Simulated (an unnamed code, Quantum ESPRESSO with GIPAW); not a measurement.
# Solid-state NMR of ScCl3 by GIPAW

The task is to compute the NMR parameters of ScCl3 site by site.

Program: Quantum ESPRESSO with GIPAW 8.0dev (patched build). Level of theory: DFT, PBE, plane-wave PAW (pslibrary 1.0.0 recipes), scalar-relativistic, GIPAW; a patched development version of the program. Results are calculated unless marked as measured.

### 1. The structure

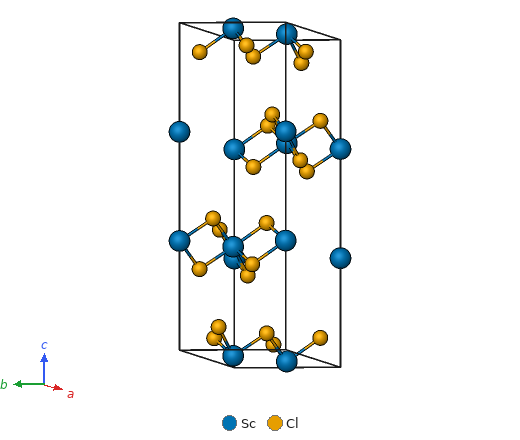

The starting structure, seen from a free direction (scandium blue, chlorine orange). This picture shows the conventional cell, with its axes. Bonds to atoms that aren't drawn are left out. Some periodic images of atoms are drawn too.

Coordinates:

```cif
data_structure
_symmetry_space_group_name_H-M 'P 1'
_symmetry_Int_Tables_number 1
_cell_length_a 7.7630
_cell_length_b 7.7630
_cell_length_c 7.7630
_cell_angle_alpha 49.411
_cell_angle_beta 49.411
_cell_angle_gamma 49.411
_cell_volume 247.94
loop_
_atom_site_label
_atom_site_type_symbol
_atom_site_fract_x
_atom_site_fract_y
_atom_site_fract_z
_atom_site_occupancy
Sc1 Sc 0.33332 0.33332 0.33332 1
Sc2 Sc 0.66668 0.66668 0.66668 1
Cl3 Cl 0.70156 0.43852 0.07007 1
Cl4 Cl 0.07007 0.70156 0.43852 1
Cl5 Cl 0.43852 0.07007 0.70156 1
Cl6 Cl 0.29844 0.56148 0.92993 1
Cl7 Cl 0.92993 0.29844 0.56148 1
Cl8 Cl 0.56148 0.92993 0.29844 1
```

The cell is an entry of the Crystallography Open Database; it need not be the form that is stable at ambient conditions.

This structure had its atoms and cell relaxed beforehand (DFT, PBE, plane-wave PAW, default files (PAW set soft_2), scalar-relativistic, the unnamed code), starting from the database entry, since shieldings follow bond lengths closely.

### 2. The SCF step

GIPAW is a response on top of the ground state, so the wavefunctions come first. Their errors pass straight into the induced current, hence the tight threshold. No empty states are asked for: the response is solved without them. The mesh has a spacing of 0.39 Å⁻¹ at most. The PAW files were made with ld1.x from the pslibrary 1.0.0 recipes, with GIPAW reconstruction switched on.

Contents of scf.in:

```
&control
  calculation = 'scf'
  prefix = 'x'
  outdir = './tmp/'
  pseudo_dir = './'
/
&system
  ibrav = 0
  nat = 8
  ntyp = 2
  ecutwfc = 60
  ecutrho = 410
  nbnd = 32
/
&electrons
  conv_thr = 1.0d-10
  mixing_beta = 0.7
  electron_maxstep = 100
/
ATOMIC_SPECIES
  Sc 44.956 Sc.pbe-spn-kjpaw_psl.1.0.0-gipaw.UPF
  Cl 35.450 Cl.pbe-n-kjpaw_psl.1.0.0-gipaw.UPF
CELL_PARAMETERS angstrom
  3.24453632 1.87323392 6.79908152
  -3.24453632 1.87323392 6.79908152
  0.00000000 -3.74646783 6.79908152
ATOMIC_POSITIONS crystal
  Sc 0.33331790 0.33331790 0.33331790
  Sc 0.66668210 0.66668210 0.66668210
  Cl 0.70155529 0.43852197 0.07007301
  Cl 0.07007301 0.70155529 0.43852197
  Cl 0.43852197 0.07007301 0.70155529
  Cl 0.29844471 0.56147803 0.92992699
  Cl 0.92992699 0.29844471 0.56147803
  Cl 0.56147803 0.92992699 0.29844471
K_POINTS automatic
  3 3 3 0 0 0
```

Launch:

```console
$ mpirun -np 4 pw.x -nk 4 -in scf.in > scf.out
```

The program printed:

```text
using ibrav=0 with symmetry is DISCOURAGED, use correct ibrav instead

     bravais-lattice index     =            0
     lattice parameter (alat)  =      14.6699  a.u.
     unit-cell volume          =    1673.1803 (a.u.)^3
     number of atoms/cell      =            8
     number of atomic types    =            2
     number of electrons       =        64.00
     number of Kohn-Sham states=           32
     kinetic-energy cutoff     =      60.0000  Ry
     charge density cutoff     =     410.0000  Ry
     scf convergence threshold =      1.0E-10
     mixing beta               =       0.7000
     number of iterations used =            8  plain     mixing
     Exchange-correlation= SLA-PW-PBX-PBC
                           (   1   4   3   4   0   0   0)
[...]
Sc               11.00    44.95600     Sc( 1.00)
     Cl                7.00    35.45000     Cl( 1.00)

      6 Sym. Ops., with inversion, found
[...]
number of k points=     6
[...]
Dense  grid:   234665 G-vectors     FFT dimensions: (  96,  96,  96)

     Smooth grid:   105045 G-vectors     FFT dimensions: (  75,  75,  75)

     Check: negative core charge=   -0.000004

     Initial potential from superposition of free atoms

     starting charge      63.9948, renormalised to      64.0000
     Starting wfcs are   44 randomized atomic wfcs

     Self-consistent Calculation

     iteration #  1     ecut=    60.00 Ry     beta= 0.70
     Davidson diagonalization with overlap
     ethr =  1.00E-02,  avg # of iterations =  1.3

     Threshold (ethr) on eigenvalues was too large:
     Diagonalizing with lowered threshold

     Davidson diagonalization with overlap
     ethr =  6.22E-04,  avg # of iterations =  4.2

     total energy              =    -791.01029258 Ry
     estimated scf accuracy    <       0.32698955 Ry

     iteration #  2     ecut=    60.00 Ry     beta= 0.70
     Davidson diagonalization with overlap
     ethr =  5.11E-04,  avg # of iterations = 11.2

     total energy              =    -791.06256805 Ry
     estimated scf accuracy    <       0.32888861 Ry

     iteration #  3     ecut=    60.00 Ry     beta= 0.70
[...]
total energy              =    -791.06126963 Ry
     estimated scf accuracy    <       0.05577433 Ry

[...]
c_bands: 1 eigenvalues not converged on the other pools
[...]
total energy              =    -791.15381188 Ry
[...]
iteration # 25     ecut=    60.00 Ry     beta= 0.70
     Davidson diagonalization with overlap
     ethr =  2.22E-11,  avg # of iterations =  7.5

     total energy              =    -791.15381189 Ry
     estimated scf accuracy    <          3.9E-09 Ry

     iteration # 26     ecut=    60.00 Ry     beta= 0.70
     Davidson diagonalization with overlap
     ethr =  6.11E-12,  avg # of iterations =  7.7

     End of self-consistent calculation
     [one-electron energies left out]

!    total energy              =    -791.15381189 Ry
     total all-electron energy =     -8596.142875 Ry
     estimated scf accuracy    <          3.7E-11 Ry

     The total energy is the sum of the following terms:
     one-electron contribution =    -244.02622298 Ry
     hartree contribution      =     139.88665817 Ry
     xc contribution           =     -99.96704918 Ry
     ewald contribution        =    -193.86782552 Ry
     one-center paw contrib.   =    -393.17937237 Ry

     convergence has been achieved in  26 iterations
[...]
JOB DONE.
```

It took 3.5 min on 4 MPI ranks of Arm Neoverse V1, shared host; peak memory 1.6 GiB.

It converged in 26 cycles to an estimated accuracy of 4e-11 Ry, on 6 irreducible k-points.

### 3. Magnetic response

A uniform field breaks periodicity, so gipaw.x applies it as a wave of small q and takes the limit. It solves for the first-order states, builds the induced current and gets the field at each nucleus by Biot–Savart; the PAW spheres add what the smooth waves miss near the nuclei. pawproj makes the reconstruction use the PAW data sets' own projectors.

Contents of nmr.in:

```
&inputgipaw
  job = 'nmr'
  prefix = 'x'
  tmp_dir = './tmp/'
  restart_mode = 'from_scratch'
  verbosity = 'low'
  q_gipaw = 0.01
  spline_ps = .true.
  conv_threshold = 1.0d-14
  use_nmr_macroscopic_shape = .true.
  pawproj(1) = .true.
  pawproj(2) = .true.
/
```

Launch:

```console
$ mpirun -np 4 gipaw.x -nk 2 -in nmr.in > nmr.out
```

The program printed:

```text
[banner, memory and clock lines left out]
[a note of our patched build left out]

     Parallelizing q-star over 1 images

     IMPORTANT: XC functional enforced from input :
     Exchange-correlation= PBE
                           (   1   4   3   4   0   0   0)
     Any further DFT definition will be discarded
     Please, verify this is what you really want

     Check: negative core charge=   -0.000004
[...]
WARNING: some symmetry operations do not permute x, y and z, so the susceptibility and the shape term are
     wrong: all shieldings move alike (in wurtzite BN nosym gave 13 and 6 ppm more at 3 and 6 points an axis).
     Run pw.x with nosym, and raise the mesh until the susceptibility stays

     alpha_pv=     96.0792 eV

     spline_ps is .false., expect some extrapolation errors

     q-space interpolation up to    72.00 Rydberg

     GIPAW job: nmr
     NMR macroscopic correction: yes
             0.6667          0.0000          0.0000
             0.0000          0.6667          0.0000
             0.0000          0.0000          0.6667
[...]
Computing the magnetic susceptibility     isolve=0    ethr=  0.1000E-13
     Starting from scratch
     k-point #    1 of     3      pool #  1    cpu time:       2.5
[...]
End of magnetic susceptibility calculation

     f-sum rule (1st term):
           -69.0688          0.0000         -0.0000
            -0.0000        -69.0688          0.0000
            -0.0000          0.0000        -69.0702

     f-sum rule (2nd term):
            -1.5808         -0.0000          0.0000
             0.0000         -1.5808          0.0000
            -0.0000          0.0000         -1.5744

     f-sum rule (should be   -70.6351):
           -70.6495         -0.0000         -0.0000
             0.0000        -70.6495          0.0000
            -0.0000          0.0000        -70.6446

[... susceptibilities left out ...]
     Contributions to the NMR chemical shifts: -------------------------------

     Macroscopic shape contribution in ppm:                    5.59
             5.7369         -0.0000          0.0000
             0.0000          5.7369         -0.0000
            -0.0000         -0.0000          5.2986

     Core contribution in ppm:

     Atom  1  Sc  pos: ( -0.000000  0.000000  0.875796)  core sigma:        1337.12
     Atom  2  Sc  pos: (  0.000000  0.000000  1.751713)  core sigma:        1337.12
     Atom  3  Cl  pos: (  0.109935  0.241288  1.059894)  core sigma:        1050.85
     Atom  4  Cl  pos: ( -0.263929 -0.025437  1.059894)  core sigma:        1050.85
     Atom  5  Cl  pos: (  0.153994 -0.215850  1.059894)  core sigma:        1050.85
     Atom  6  Cl  pos: ( -0.109935 -0.241288  1.567615)  core sigma:        1050.85
     Atom  7  Cl  pos: (  0.263929  0.025437  1.567615)  core sigma:        1050.85
     Atom  8  Cl  pos: ( -0.153994  0.215850  1.567615)  core sigma:        1050.85

     Bare contribution in ppm:

     Atom  1  Sc  pos: ( -0.000000  0.000000  0.875796)  bare sigma:        -103.25
[...]
Atom  2  Sc  pos: (  0.000000  0.000000  1.751713)  bare sigma:        -103.25
[...]
Atom  3  Cl  pos: (  0.109935  0.241288  1.059894)  bare sigma:          34.60
[...]
Atom  4  Cl  pos: ( -0.263929 -0.025437  1.059894)  bare sigma:          34.60
[...]
Atom  5  Cl  pos: (  0.153994 -0.215850  1.059894)  bare sigma:          34.60
[...]
Atom  6  Cl  pos: ( -0.109935 -0.241288  1.567615)  bare sigma:          34.60
[...]
Atom  7  Cl  pos: (  0.263929  0.025437  1.567615)  bare sigma:          34.60
[...]
Atom  8  Cl  pos: ( -0.153994  0.215850  1.567615)  bare sigma:          34.60
[...]
Diamagnetic contribution in ppm:

     Atom  1  Sc  pos: ( -0.000000  0.000000  0.875796)  dia sigma:         -10.11
[...]
Atom  2  Sc  pos: (  0.000000  0.000000  1.751713)  dia sigma:         -10.11
[...]
Atom  3  Cl  pos: (  0.109935  0.241288  1.059894)  dia sigma:          -8.27
[...]
Atom  4  Cl  pos: ( -0.263929 -0.025437  1.059894)  dia sigma:          -8.27
[...]
Atom  5  Cl  pos: (  0.153994 -0.215850  1.059894)  dia sigma:          -8.27
[...]
Atom  6  Cl  pos: ( -0.109935 -0.241288  1.567615)  dia sigma:          -8.27
[...]
Atom  7  Cl  pos: (  0.263929  0.025437  1.567615)  dia sigma:          -8.27
[...]
Atom  8  Cl  pos: ( -0.153994  0.215850  1.567615)  dia sigma:          -8.27
[...]
Paramagnetic contribution in ppm:

     Atom  1  Sc  pos: ( -0.000000  0.000000  0.875796)  para sigma:        -414.10
[...]
Atom  2  Sc  pos: (  0.000000  0.000000  1.751713)  para sigma:        -414.10
[...]
Atom  3  Cl  pos: (  0.109935  0.241288  1.059894)  para sigma:        -803.46
[...]
Atom  4  Cl  pos: ( -0.263929 -0.025437  1.059894)  para sigma:        -803.46
[...]
Atom  5  Cl  pos: (  0.153994 -0.215850  1.059894)  para sigma:        -803.46
[...]
Atom  6  Cl  pos: ( -0.109935 -0.241288  1.567615)  para sigma:        -803.46
[...]
Atom  7  Cl  pos: (  0.263929  0.025437  1.567615)  para sigma:        -803.46
[...]
Atom  8  Cl  pos: ( -0.153994  0.215850  1.567615)  para sigma:        -803.46
[...]
Paramagnetic US occ-occ contribution in ppm:

     Atom  1  Sc  pos: ( -0.000000  0.000000  0.875796)  para_oo sigma:          -1.92
[...]
Atom  2  Sc  pos: (  0.000000  0.000000  1.751713)  para_oo sigma:          -1.92
[...]
Atom  3  Cl  pos: (  0.109935  0.241288  1.059894)  para_oo sigma:           6.06
[...]
Atom  4  Cl  pos: ( -0.263929 -0.025437  1.059894)  para_oo sigma:           6.06
[...]
Atom  5  Cl  pos: (  0.153994 -0.215850  1.059894)  para_oo sigma:           6.06
[...]
Atom  6  Cl  pos: ( -0.109935 -0.241288  1.567615)  para_oo sigma:           6.06
[...]
Atom  7  Cl  pos: (  0.263929  0.025437  1.567615)  para_oo sigma:           6.06
[...]
Atom  8  Cl  pos: ( -0.153994  0.215850  1.567615)  para_oo sigma:           6.06
[...]
Paramagnetic US L_R Q_R contribution in ppm:

     Atom  1  Sc  pos: ( -0.000000  0.000000  0.875796)  para_lq sigma:        -354.37
[...]
Atom  2  Sc  pos: (  0.000000  0.000000  1.751713)  para_lq sigma:        -354.37
[...]
Atom  3  Cl  pos: (  0.109935  0.241288  1.059894)  para_lq sigma:         136.21
[...]
Atom  4  Cl  pos: ( -0.263929 -0.025437  1.059894)  para_lq sigma:         136.21
[...]
Atom  5  Cl  pos: (  0.153994 -0.215850  1.059894)  para_lq sigma:         136.21
[...]
Atom  6  Cl  pos: ( -0.109935 -0.241288  1.567615)  para_lq sigma:         136.21
[...]
Atom  7  Cl  pos: (  0.263929  0.025437  1.567615)  para_lq sigma:         136.21
[...]
Atom  8  Cl  pos: ( -0.153994  0.215850  1.567615)  para_lq sigma:         136.21
[...]
Total NMR chemical shifts in ppm: ---------------------------------------
     (adopting the Simpson convention for anisotropy and asymmetry)-----------

     Atom  1  Sc  pos: ( -0.000000  0.000000  0.875796)  Total sigma:         458.95
           472.4381          0.0005          0.0000
            -0.0005        472.4381          0.0000
             0.0000          0.0000        431.9879

     Sc      1    anisotropy:    -40.45    eta:    0.0000
[...]
Atom  2  Sc  pos: (  0.000000  0.000000  1.751713)  Total sigma:         458.95
[... its tensor is left out ...]
     Atom  3  Cl  pos: (  0.109935  0.241288  1.059894)  Total sigma:         421.58
           385.6868          0.1498         20.7482
            -0.0026        480.0826         -0.3485
            -8.4631         -0.3566        398.9826

     Cl      3    anisotropy:     87.75    eta:    0.3094
[...]
Atom  4  Cl  pos: ( -0.263929 -0.025437  1.059894)  Total sigma:         421.58
[... its tensor is left out ...]
     Atom  5  Cl  pos: (  0.153994 -0.215850  1.059894)  Total sigma:         421.58
[... its tensor is left out ...]
     Atom  6  Cl  pos: ( -0.109935 -0.241288  1.567615)  Total sigma:         421.58
[... its tensor is left out ...]
     Atom  7  Cl  pos: (  0.263929  0.025437  1.567615)  Total sigma:         421.58
[... its tensor is left out ...]
     Atom  8  Cl  pos: ( -0.153994  0.215850  1.567615)  Total sigma:         421.58
[... its tensor is left out ...]
```

The job ended after 21 min (4 MPI ranks; peak memory 1.3 GiB; 84 min of CPU time).

The f-sum rule is met to 0.014 of 70.6 (0.02 %). Converged shieldings require that this miss be small, but a small miss does not prove them. gipaw.x warns that with these symmetry operations the susceptibility and the shape term are unreliable; the other terms are not touched.

From the symmetric part of each tensor, with principal values σ11 ≤ σ22 ≤ σ33: σ_iso is their mean, the span is σ33 − σ11 and the skew 3(σ_iso − σ22)/span. (gipaw.x prints an anisotropy in another convention.)

| site | atom no. | atoms in cell | σ_iso (ppm) | span (ppm) | skew |
| --- | --- | --- | --- | --- | --- |
| Sc | 1 | 2 | 453 | 40 | -1.00 |
| Cl | 3 | 6 | 416.0 | 96.7 | 0.62 |

The printed totals hold a macroscopic shape term of 5.6 ppm, which is taken off the shieldings here and below (some reference lines add a sphere's term back, as they say). It is the term of a spherical sample, from the valence susceptibility, a rough estimate, since the susceptibility converges slowly and lacks part of the PAW terms, above all in hexagonal and trigonal cells. Differences within the crystal don't depend on it, but shieldings of different compounds can't be compared to better than a few ppm without it.

An axis of order three or more runs through Sc, so two principal values coincide and the skew is ±1. In this run the largest span is that of Cl (site symmetry 1), with principal values 377.6, 396.0 and 474.3 ppm.

How the isotropic values are made up (ppm). The core part is that of the free atom's core; bare is the current of the smooth valence states; the last two are what the PAW spheres add to the diamagnetic and the paramagnetic current:

```
site    core    bare  reconstruction, dia  reconstruction, para
  Sc  1337.1  -103.2                -10.1                -770.4
  Cl  1050.8    34.6                 -8.3                -661.2
```

[end of part 1 of 2]

[Banner, clock, file and message-heading lines were taken out of the pw.x and gipaw.x logs.]

[Logs are printed without paths, hosts, clocks, repeated set-up lines and the standing remarks that a program may print on its own settings, such as how far it seeks lower states.]

[Hosts, paths, dates, database ids (printed as entryN), source tags and the programs' standing remarks are cut or masked in the printed files.]

[Where no reference line passes its bar on scatter, no shift is given, so a measured shift of this compound may stand uncompared.]
